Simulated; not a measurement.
# The vacancy V_N in AlN (F-43m) at charge +3

Wanted: the geometry of V_N at charge +3 in AlN (F-43m), and the states that it brings. We take a cell of 54 host atoms with 1 N taken out.

Main program and level: unnamed code; plane-wave PAW DFT, r2SCAN; relaxation and single points of a defect supercell at fixed charge in a uniform background.

**1. Set-up**

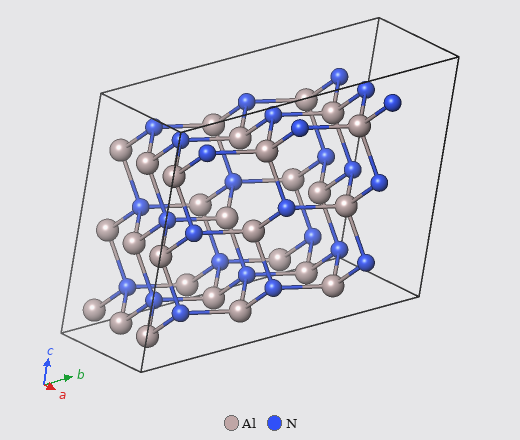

Start, viewed slightly off an axis; aluminium light grey, nitrogen blue.

The cell holds 53 atoms: 27 Al and 26 N. Cell: a = 9.269 Å, b = 9.269 Å, c = 9.269 Å, α = 60.0°, β = 60.0°, γ = 60.0°. It derives from AlN (space group F-43m). Nearest the centre at fractional (0.417, 0.417, 0.417): Al28 at 1.89 Å, Al32 at 1.89 Å, Al44 at 1.89 Å, Al27 at 1.89 Å, N24 at 3.09 Å, N29 at 3.09 Å, N31 at 3.09 Å, N12 at 3.09 Å. The cell carries charge +3.

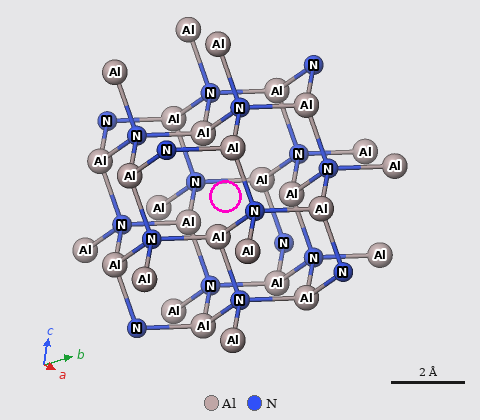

The atoms within 5 Å of the centre. A ring marks the centre wherever it is empty.

Coordinates:

```xyz
53
Lattice="0.0000 6.5542 6.5542 6.5542 0.0000 6.5542 6.5542 6.5542 0.0000" Properties=species:S:1:pos:R:3 pbc="T T T"
Al    0.0000    0.0000    0.0000
N     1.0924    1.0924    1.0924
Al    2.1847    2.1847    0.0000
N     3.2771    3.2771    1.0924
Al    4.3695    4.3695    0.0000
N     5.4618    5.4618    1.0924
Al    2.1847    0.0000    2.1847
N     3.2771    1.0924    3.2771
Al    4.3695    2.1847    2.1847
N     5.4618    3.2771    3.2771
Al    6.5542    4.3695    2.1847
N     7.6466    5.4618    3.2771
Al    4.3695    0.0000    4.3695
N     5.4618    1.0924    5.4618
Al    6.5542    2.1847    4.3695
N     7.6466    3.2771    5.4618
Al    8.7389    4.3695    4.3695
N     9.8313    5.4618    5.4618
Al    0.0000    2.1847    2.1847
N     1.0924    3.2771    3.2771
Al    2.1847    4.3695    2.1847
N     3.2771    5.4618    3.2771
Al    4.3695    6.5542    2.1847
N     5.4618    7.6466    3.2771
Al    2.1847    2.1847    4.3695
N     3.2771    3.2771    5.4618
Al    4.3695    4.3695    4.3695
Al    6.5542    6.5542    4.3695
N     7.6466    7.6466    5.4618
Al    4.3695    2.1847    6.5542
N     5.4618    3.2771    7.6466
Al    6.5542    4.3695    6.5542
N     7.6466    5.4618    7.6466
Al    8.7389    6.5542    6.5542
N     9.8313    7.6466    7.6466
Al    0.0000    4.3695    4.3695
N     1.0924    5.4618    5.4618
Al    2.1847    6.5542    4.3695
N     3.2771    7.6466    5.4618
Al    4.3695    8.7389    4.3695
N     5.4618    9.8313    5.4618
Al    2.1847    4.3695    6.5542
N     3.2771    5.4618    7.6466
Al    4.3695    6.5542    6.5542
N     5.4618    7.6466    7.6466
Al    6.5542    8.7389    6.5542
N     7.6466    9.8313    7.6466
Al    4.3695    4.3695    8.7389
N     5.4618    5.4618    9.8313
Al    6.5542    6.5542    8.7389
N     7.6466    7.6466    9.8313
Al    8.7389    8.7389    8.7389
N     9.8313    9.8313    9.8313
```

Screening for the image-charge correction: ε∞ = 4.64, ε0 = 8.51, computed on the host (DFPT, PBEsol, on the r2SCAN cell), and a cell off the functional's own equilibrium shifts the ionic part.

The cell's shortest repeat is 9.3 Å.

**2. Geometry, r2SCAN**

Random displacements of about 0.05 Å break the site symmetry at the start, so that the relaxation can reach a distorted minimum if there is one. Forces are taken at one point at (¼, ¼, ¼). The cell holds 3 electrons fewer than the neutral one, with a uniform background that keeps it neutral on the whole.

qp3.relax/input.yaml

```yaml
crystal:
  lattice:
    - [0.0, 2.18472995, 2.18472995]
    - [2.18472995, 0.0, 2.18472995]
    - [2.18472995, 2.18472995, 0.0]
  atoms:
    - { symbol: Al, position: [0.0, 0.0, 0.0] }
    - { symbol: "N", position: [0.25, 0.25, 0.25] }
  supercell: [3, 3, 3]
  defects: [{ vacancy: 27 }]
total_charge: 3
basis:
  ecutwfc: 500
  xc_grid: 2
hamiltonian:
  xc: r2scan
  pseudopotentials: { kind: paw, paw: { folder: soft_1 } }
kpoints:
  mp_grid: { grid: [1, 1, 1], shift: [0.25, 0.25, 0.25] }
scf:
  occupations: { method: fixed }
  max_iter: 80
output:
  forces: true
  charged_corrections: { epsilon: 4.64, static_epsilon: 8.51 }
relax:
  f_tol: 0.02
  max_steps: 80
  random_displacement: { amplitude: 0.05, seed: 1739 }
checkpoint:
  write: "../qp3.relax.run"
  compress: false
  write_wavefunctions: true
  write_every: 100000
```

Launch:

```bash
dft run input.yaml --threads 4 --pin off --max-ram 7536MiB --backend cpu --events-out ev --progress --plain --runs-dir out
```

Numbers of over 12 decimals in the logs are rounded to 6 here.

Log:

```text
[... repeated set-up lines and file paths are left out, and long positions are rounded to six places ...]
Engine: dft, x86_64-unknown-linux-gnu
Pseudopotentials: kind: paw
Pseudopotential: Al, paw, valence charge 3, recommended cutoff 500 eV (meta_gga), soft_1/Al.paw
Pseudopotential: N, paw, valence charge 5, recommended cutoff 500 eV (meta_gga), soft_1/N.paw
Functional definition: r2SCAN
  parameter k0 = 0.174
  parameter k1 = 0.065
  parameter a1 = 4.9479
  exchange = r2scan_x(k0 = k0, k1 = k1, a1 = a1)
  correlation = r2scan_c
Crystal: 53 atoms, lattice volume = 563.102 Å³
Basis set: ecut = 500 eV, 14331 PW (Γ), exchange–correlation on 144×144×144 points (8 copies of the dense FFT grid, shifted against one another)
Bands: 157, of which v1, the nominal top of the filled ones, is band 104 counted from 1 (103 counted from 0)
Symmetry: 1 space group operations
k-points: 1
Non-local potential: Al, projectors of the file, l = 0: 2, l = 1: 2, l = 2: 1
Non-local potential: N, projectors of the file, l = 0: 2, l = 1: 2, l = 2: 1
PAW form: soft (Blöchl's): semilocal exchange-correlation on the pseudo side does not see the compensation charge
PAW frozen core: Al, regenerated for the run's functional (the file was generated under x = pbe(κ = 0.804, μ = 0.219515), c = pbe(β = 0.066725))
PAW frozen core: N, regenerated for the run's functional (the file was generated under x = pbe(κ = 0.804, μ = 0.219515), c = pbe(β = 0.066725))
PAW one-centre angular grid: Al, 302 points (default); XC on 160 Gauss nodes
PAW one-centre angular grid: N, 302 points (default); XC on 160 Gauss nodes
Initial density: superposition of atomic densities (chi_scale 0.1, normalization cell, long waves kept (reshape's long-wave potential 0.17 eV rms))
Initial wavefunctions: pseudopotential atomic-orbital guess
Functional: x = r2scan, c = r2scan; τ floored in thin density (d = 2e-4 eV/Å³)
SCF iter   1: F=—  HF=-24737.557520 eV  |F-HF|=—  |Δ(HF+E_count)|=         —  Δρ=1.51e-1  dr2=1.73e2  dr2_τ=1.63e1  ethr=3.10e-3  ⟨swp⟩=5.0  Hψ=503  notcnv=0  defer=50
preconditioner: auto → Resta (q_TF=auto, 2.311 Å⁻¹)  ε∞=3.2  [insulator: Δε(μ)=2.601 eV  Ē_g=15.155 eV  n_scr=112 (ndim 8)  ℏωp=22.6 eV  f_vac=0.000  ε∞_Penn≈3.2]
SCF iter   2: F=—  HF=-24694.503935 eV  |F-HF|=—  |Δ(HF+E_count)|=    4.31e1  Δρ=5.01e-2  dr2=1.06e1  dr2_τ=4.28e0  ethr=3.10e-3  ⟨swp⟩=3.0  Hψ=317  notcnv=0  defer=51
SCF iter   3: F=—  HF=-24696.820939 eV  |F-HF|=—  |Δ(HF+E_count)|=    2.32e0  Δρ=3.16e-2  dr2=5.16e0  dr2_τ=2.77e-1  ethr=3.10e-3  ⟨swp⟩=3.0  Hψ=246  notcnv=0  defer=50
SCF iter   4: F=—  HF=-24697.923622 eV  |F-HF|=—  |Δ(HF+E_count)|=    1.10e0  Δρ=2.90e-2  dr2=7.96e0  dr2_τ=4.94e-1  ethr=2.48e-3  ⟨swp⟩=2.0  Hψ=190  notcnv=0  defer=51
SCF iter   5: F=—  HF=-24697.200612 eV  |F-HF|=—  |Δ(HF+E_count)|=   7.23e-1  Δρ=1.41e-2  dr2=3.53e0  dr2_τ=3.99e-2  ethr=2.48e-3  ⟨swp⟩=2.0  Hψ=167  notcnv=0  defer=51
SCF iter   6: F=—  HF=-24697.077982 eV  |F-HF|=—  |Δ(HF+E_count)|=   1.23e-1  Δρ=9.13e-3  dr2=8.39e-1  dr2_τ=3.57e-2  ethr=1.70e-3  ⟨swp⟩=2.0  Hψ=109  notcnv=0  defer=51
SCF iter   7: F=—  HF=-24697.001701 eV  |F-HF|=—  |Δ(HF+E_count)|=   7.63e-2  Δρ=7.69e-3  dr2=8.46e-1  dr2_τ=1.51e-2  ethr=4.04e-4  ⟨swp⟩=2.0  Hψ=167  notcnv=0  defer=51
SCF iter   8: F=—  HF=-24696.969848 eV  |F-HF|=—  |Δ(HF+E_count)|=   3.19e-2  Δρ=3.44e-3  dr2=1.27e-1  dr2_τ=6.43e-3  ethr=4.04e-4  ⟨swp⟩=1.0  Hψ=108  notcnv=0  defer=49
SCF iter   9: F=—  HF=-24696.962688 eV  |F-HF|=—  |Δ(HF+E_count)|=   7.16e-3  Δρ=1.57e-3  dr2=2.37e-2  dr2_τ=1.85e-3  ethr=6.10e-5  ⟨swp⟩=2.0  Hψ=110  notcnv=0  defer=51
SCF iter  10: F=—  HF=-24696.961719 eV  |F-HF|=—  |Δ(HF+E_count)|=   9.69e-4  Δρ=1.22e-3  dr2=1.37e-2  dr2_τ=7.47e-4  ethr=1.14e-5  ⟨swp⟩=2.0  Hψ=124  notcnv=0  defer=51
SCF iter  11: F=—  HF=-24696.961078 eV  |F-HF|=—  |Δ(HF+E_count)|=   6.41e-4  Δρ=3.22e-4  dr2=1.42e-3  dr2_τ=5.23e-5  ethr=6.57e-6  ⟨swp⟩=1.0  Hψ=108  notcnv=0  defer=50
SCF iter  12: F=—  HF=-24696.960846 eV  |F-HF|=—  |Δ(HF+E_count)|=   2.32e-4  Δρ=2.86e-4  dr2=5.24e-4  dr2_τ=2.04e-5  ethr=6.83e-7  ⟨swp⟩=1.0  Hψ=157  notcnv=0  defer=49
SCF iter  13: F=—  HF=-24696.960979 eV  |F-HF|=—  |Δ(HF+E_count)|=   1.33e-4  Δρ=5.62e-4  dr2=3.36e-3  dr2_τ=1.20e-4  ethr=2.52e-7  ⟨swp⟩=2.0  Hψ=144  notcnv=0  defer=50  recentre
SCF iter  14: F=—  HF=-24696.960862 eV  |F-HF|=—  |Δ(HF+E_count)|=   1.17e-4  Δρ=2.42e-4  dr2=5.99e-4  dr2_τ=1.55e-5  ethr=2.52e-7  ⟨swp⟩=2.0  Hψ=143  notcnv=0  defer=50
SCF iter  15: F=—  HF=-24696.960845 eV  |F-HF|=—  |Δ(HF+E_count)|=   1.69e-5  Δρ=3.87e-5  dr2=1.34e-5  dr2_τ=5.87e-7  ethr=2.52e-7  ⟨swp⟩=1.0  Hψ=108  notcnv=0  defer=51
SCF iter  16: F=-24696.960846 eV  HF=-24696.960846 eV  |F-HF|=7.12e-8  |Δ(HF+E_count)|=   6.09e-7  Δρ=1.95e-5  dr2=1.98e-6  dr2_τ=1.10e-7  ethr=4.81e-9  ⟨swp⟩=3.0  Hψ=345  notcnv=0
SCF 1 converged in 16 iterations: F = -24696.960846 eV  dr2 = 1.98e-6
  greatest PAW one-centre occupation: 0.800 electrons in one spin orbital (limit 2), on the N atom at site 15 (counted from 0), in its partial waves of l = 0
relax step   1: F+E_penalty+E_count = -24696.96084574 eV  Δ(F+E_penalty+E_count) = +0.000e0 eV  max|allowed force component| = 1.955e0 eV/Å  Δτ_max = 0.0000 Å  (16 SCF iters, dr2 threshold 1.00e-5 eV, accepted)
[... the SCF cycles and remarks between the steps are left out from here to the last step ...]
relax step   2: F+E_penalty+E_count = -24698.31754941 eV  Δ(F+E_penalty+E_count) = -1.357e0 eV  max|allowed force component| = 1.643e0 eV/Å  Δτ_max = 0.1128 Å  (14 SCF iters, dr2 threshold 1.00e-4 eV, accepted)
relax step   3: F+E_penalty+E_count = -24699.90038492 eV  Δ(F+E_penalty+E_count) = -1.583e0 eV  max|allowed force component| = 1.078e0 eV/Å  Δτ_max = 0.1947 Å  (7 SCF iters, dr2 threshold 1.00e-4 eV, accepted)
relax step   4: F+E_penalty+E_count = -24700.12781316 eV  Δ(F+E_penalty+E_count) = -2.274e-1 eV  max|allowed force component| = 5.421e-1 eV/Å  Δτ_max = 0.1323 Å  (5 SCF iters, dr2 threshold 1.00e-4 eV, accepted)
relax step   5: F+E_penalty+E_count = -24700.21399820 eV  Δ(F+E_penalty+E_count) = -8.619e-2 eV  max|allowed force component| = 1.593e-1 eV/Å  Δτ_max = 0.0383 Å  (4 SCF iters, dr2 threshold 7.43e-5 eV, accepted)
relax step   6: F+E_penalty+E_count = -24700.21893558 eV  Δ(F+E_penalty+E_count) = -4.937e-3 eV  max|allowed force component| = 7.006e-2 eV/Å  Δτ_max = 0.0264 Å  (5 SCF iters, dr2 threshold 2.19e-6 eV, accepted)
relax step   7: F+E_penalty+E_count = -24700.21762655 eV  Δ(F+E_penalty+E_count) = +1.309e-3 eV  max|allowed force component| = 8.587e-2 eV/Å  Δτ_max = 0.0063 Å  (5 SCF iters, dr2 threshold 4.24e-7 eV, rejected (line search))
SCF iter   1: F=—  HF=-24700.220325 eV  |F-HF|=—  |Δ(HF+E_count)|=         —  Δρ=3.59e-4  dr2=7.67e-4  dr2_τ=1.66e-3  ethr=3.48e-6  ⟨swp⟩=4.0  Hψ=312  notcnv=0  defer=51
SCF iter   2: F=—  HF=-24700.220152 eV  |F-HF|=—  |Δ(HF+E_count)|=   1.73e-4  Δρ=1.88e-4  dr2=2.22e-4  dr2_τ=2.58e-6  ethr=3.69e-7  ⟨swp⟩=1.0  Hψ=165  notcnv=0  defer=48
SCF iter   3: F=—  HF=-24700.220085 eV  |F-HF|=—  |Δ(HF+E_count)|=   6.65e-5  Δρ=4.26e-5  dr2=7.72e-6  dr2_τ=1.48e-6  ethr=1.07e-7  ⟨swp⟩=3.0  Hψ=204  notcnv=0  defer=45
SCF iter   4: F=—  HF=-24700.219852 eV  |F-HF|=—  |Δ(HF+E_count)|=   2.34e-4  Δρ=1.58e-5  dr2=1.16e-6  dr2_τ=1.27e-7  ethr=3.71e-9  ⟨swp⟩=2.0  Hψ=216  notcnv=0  defer=45
SCF iter   5: F=—  HF=-24700.219852 eV  |F-HF|=—  |Δ(HF+E_count)|=   3.72e-7  Δρ=5.95e-6  dr2=1.72e-7  dr2_τ=7.27e-9  ethr=5.57e-10  ⟨swp⟩=2.0  Hψ=189  notcnv=0  defer=45
SCF iter   6: F=-24700.219852 eV  HF=-24700.219852 eV  |F-HF|=7.36e-9  |Δ(HF+E_count)|=   3.06e-8  Δρ=2.06e-6  dr2=2.06e-8  dr2_τ=1.92e-9  ethr=4.81e-11  ⟨swp⟩=3.0  Hψ=369  notcnv=0
SCF 8 converged in 6 iterations: F = -24700.219852 eV  dr2 = 2.06e-8
relax step   8: F+E_penalty+E_count = -24700.21985230 eV  Δ(F+E_penalty+E_count) = -9.167e-4 eV  max|allowed force component| = 7.618e-3 eV/Å  Δτ_max = 0.0031 Å  (6 SCF iters, accepted)
NSCF: frozen V_eff on 1 k-points
the band table was solved once a step of the walk had ended and its energy, with any forces and stress, was formed, with the checks that follow a solve (927 applications of the Hamiltonian). They found nothing against the state; [...]
iter 1 solved again at ethr=9.88e-12 eV; its pass at ethr=3.10e-3 eV (dr2=2.06e-8 eV) is discarded
SCF iter   1: F=—  HF=-24700.219852 eV  |F-HF|=—  |Δ(HF+E_count)|=         —  Δρ=2.06e-6  dr2=2.05e-8  dr2_τ=1.91e-9  ethr=9.88e-12  ⟨swp⟩=1.0  Hψ=438  notcnv=0
SCF iter   2: F=-24700.219852 eV  HF=-24700.219852 eV  |F-HF|=2.11e-10  |Δ(HF+E_count)|=   1.78e-9  Δρ=9.38e-7  dr2=4.32e-9  dr2_τ=3.94e-10  ethr=9.87e-12  ⟨swp⟩=3.0  Hψ=345  notcnv=0
SCF 9 converged in 2 iterations: F = -24700.219852 eV  dr2 = 4.32e-9
NSCF: frozen V_eff on 1 k-points
the band table was solved once a step of the walk had ended and its energy, with any forces and stress, was formed, with the checks that follow a solve (623 applications of the Hamiltonian). They found nothing against the state; [...]
SCF converged after 2 iterations
Free energy (F): -24700.219852 eV
Harris-Foulkes:  -24700.219852 eV  (|F-HF|=2.11e-10)
Internal energy: -24700.219852 eV  (E = F + TS)
E sigma→0 (E₀):  -24700.219852 eV
Fermi energy:    6.630495 eV
--- Per-component energies (eV) ---
  E_band       = 272.367287
  E_kinetic    = 4095.061850
  E_local      = -5885.731778  (includes V_loc(G=0)·N_el)
  E_nonlocal   = 1138.975607
  E_hartree    = 2229.895175
  E_xc         = -2510.966167
  E_vxc        = -3057.106875  (∫ρ·V_xc dr)
  E_paw        = -16203.147270  (= ΣΔE_a)
  E_vpaw       = -641.537786  (= ΣTr[D̂ρ^β])
  E_aug_tail   = -0.000213  (compensation charges beyond the density's cutoff)
  E_vtau       = 162.916293  (kinetic-family band-sum trace: ∫τ·v_τ [+ j·A + Jᵃ·Aᵃ] dr)
  E_ewald      = -7561.915454
  E_core_change = -2.391603  (= ΣΔE_core)
  E_smearing   = -0.000000  (= −TS)
  E_closure    = 0.000000  (closes the sum)
  E_deformation_potential = 51.009916  (in the stress; not in F)
  Σ components = -24700.219852   (vs F -24700.219852, Δ=0.00e0)
--- Forces (eV/Å), atoms counted from 1 ---
  atom   1  Al     0.00368704     0.00193933    -0.00026416
  atom   2  N     -0.00082558     0.00028740     0.00089227
  [... 9 atoms left out ...]
  atom  12  N     -0.00162063     0.00340076     0.00131015
  [... 3 atoms left out ...]
  atom  16  N     -0.00188515     0.00124437     0.00445286
  [... 10 atoms left out ...]
  atom  27  Al    -0.00263317    -0.00174416    -0.00224589
  atom  28  Al     0.00495591     0.00380559     0.00205324
  atom  29  N      0.00076665    -0.00111134    -0.00062980
  [... 1 atom left out ...]
  atom  31  N      0.00319468    -0.00133413    -0.00149188
  atom  32  Al     0.00194933     0.00377333     0.00442173
  atom  33  N      0.00406006    -0.00309904     0.00141532
  [... 10 atoms left out ...]
  atom  44  Al     0.00246817     0.00414571     0.00324643
  atom  45  N     -0.00383814    -0.00176755    -0.00076336
  [... 8 atoms left out ...]
  max |Σ_I F_I| component: 1.24e-2 eV/Å
--- Charged-cell corrections in eV (Makov–Payne, q = +3.000 e, ε = 8.510) ---
  F (periodic)     = -24700.219852  (uncorrected; the corrections below are reported, never added to it)
  E_corr1          = +2.663250  (monopole, q²α_M/2εL)
  F Makov-Payne    = -24697.556602  (F + E_corr1; no measured alignment; for a localised charge, not one spread in a band: unchecked)
  no potential alignment in this run, which stands beside a crystal: run the host's input off dft write-host-input, and read the two finished runs by dft place-levels (neither reads a slab, a wire or a sheet, whose cell leaves a vacuum)
--- Band table (eV) ---
  k-point 0: bands = ["-9.0383", "-8.3544", "-8.0601", "-8.0599", [... 149 left out ...] "17.8144", "17.8298", "17.8300", "18.2733"]
--- Relaxed structure (8 steps of the walk, 7 accepted, 0 SCFs on fresh bases) ---
  F+E_penalty+E_count = -24700.21985230 eV   max|allowed force component| = 7.618e-3 eV/Å
  atoms:
    - { symbol: Al, position: [-0.000494, -0.001158, -0.001194] }
    - { symbol: N, position: [0.083846, 0.083214, 0.083167] }
    [... 9 atoms left out ...]
    - { symbol: N, position: [0.082915, 0.417439, 0.748273] }
    [... 3 atoms left out ...]
    - { symbol: N, position: [0.082871, 0.748344, 0.417387] }
    [... 10 atoms left out ...]
    - { symbol: Al, position: [0.316789, 0.316147, 0.316135] }
    - { symbol: Al, position: [0.316872, 0.316260, 0.715875] }
    - { symbol: N, position: [0.418119, 0.417465, 0.748164] }
    [... 1 atom left out ...]
    - { symbol: N, position: [0.418064, 0.748306, 0.082239] }
    - { symbol: Al, position: [0.316817, 0.715959, 0.316182] }
    - { symbol: N, position: [0.418105, 0.748165, 0.417406] }
    [... 10 atoms left out ...]
    - { symbol: Al, position: [0.716546, 0.316269, 0.316201] }
    - { symbol: N, position: [0.748855, 0.417476, 0.417435] }
    [... 8 atoms left out ...]
```

Elapsed: 92 s, on 4 threads of Intel Xeon Platinum 8259CL at 2.50GHz (Skylake/Cascade Lake), shared host; peak memory 1.2 GiB.

Step by step:

| step | energy less that of the first step (eV) | largest force component (eV/Å) |
| --- | --- | --- |
| 1 | 0.0000 | 1.9547 |
| 2 | -1.3567 | 1.6429 |
| 3 | -2.9395 | 1.0782 |
| 4 | -3.1670 | 0.5421 |
| 5 | -3.2532 | 0.1593 |
| 6 | -3.2581 | 0.0701 |
| 7 | -3.2568 | 0.0859 |
| 8 | -3.2590 | 0.0076 |

Relaxation step 7 was tried and not accepted.

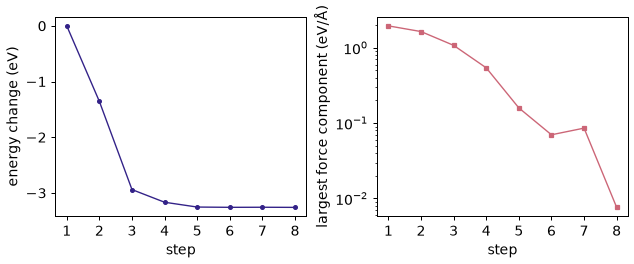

Energy and largest force along the relaxation.

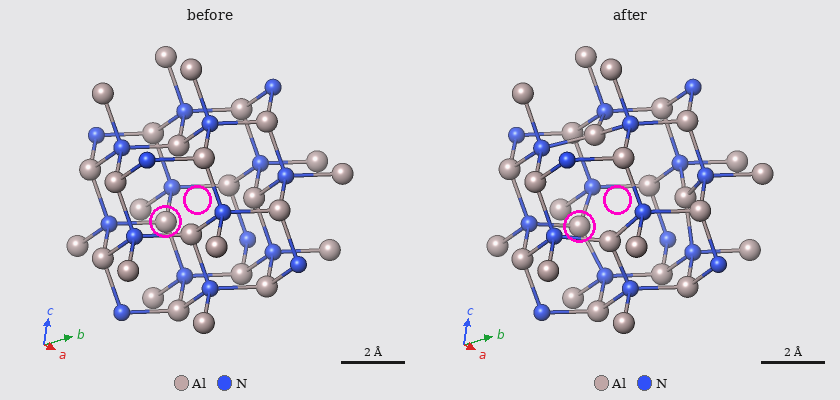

Before and after: the atoms that start within 5 Å of the centre. Al27, which moves most, is ringed if it is among them. A ring with no atom in it marks the empty centre.

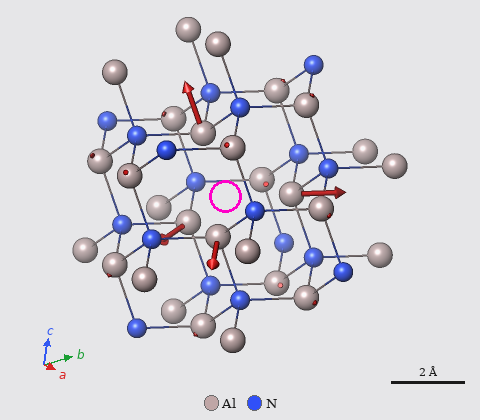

Displacements in the relaxation from the typed sites near the centre, exaggerated, the mean shift taken out; the longest in the cell stands for 0.38 Å. A ring marks the centre wherever it is empty.

The atoms that moved most (Å, from the sites as typed, ahead of the random displacement, the mean shift of all atoms taken out):

| atom | dx | dy | dz | length |
| --- | --- | --- | --- | --- |
| Al27 | -0.220 | -0.220 | -0.220 | 0.381 |
| Al32 | 0.216 | -0.219 | 0.216 | 0.376 |
| Al28 | 0.216 | 0.216 | -0.219 | 0.376 |
| Al44 | -0.219 | 0.216 | 0.216 | 0.376 |
| Al23 | 0.002 | -0.003 | -0.029 | 0.030 |
| Al15 | -0.003 | -0.029 | 0.002 | 0.029 |
| Al30 | 0.002 | -0.029 | -0.003 | 0.029 |
| Al11 | -0.003 | 0.002 | -0.029 | 0.029 |

The largest force component ends at 0.0076 eV/Å, within the tolerance of 0.02 eV/Å. The energy fell by 3.26 eV, counted from the randomly displaced start.

The atoms nearest to the centre after the run:

| atom | distance (Å) |
| --- | --- |
| Al28 | 2.264 |
| Al32 | 2.265 |
| Al44 | 2.270 |
| Al27 | 2.277 |
| N33 | 3.083 |
| N29 | 3.083 |
| N10 | 3.084 |
| N12 | 3.084 |
| N16 | 3.084 |
| N24 | 3.086 |
| N45 | 3.086 |
| N26 | 3.087 |
| N22 | 3.087 |
| N31 | 3.087 |
| N39 | 3.089 |
| N43 | 3.090 |

(Continued in part 2 of 2.)

[Logs are printed without paths, hosts, clocks, repeated set-up lines and the standing remarks that a program may print on its own settings, such as how far it seeks lower states.]

[Hosts, paths, dates, database ids (printed as entryN), source tags and the programs' standing remarks are cut or masked in the printed files.]

[A defect's name tells the site on which it was built; relaxed atoms can leave that site.]

[For some hosts the program warned that the k-mesh of the response run may be too coarse for force constants and the static dielectric constant; such warnings are not shown here.]
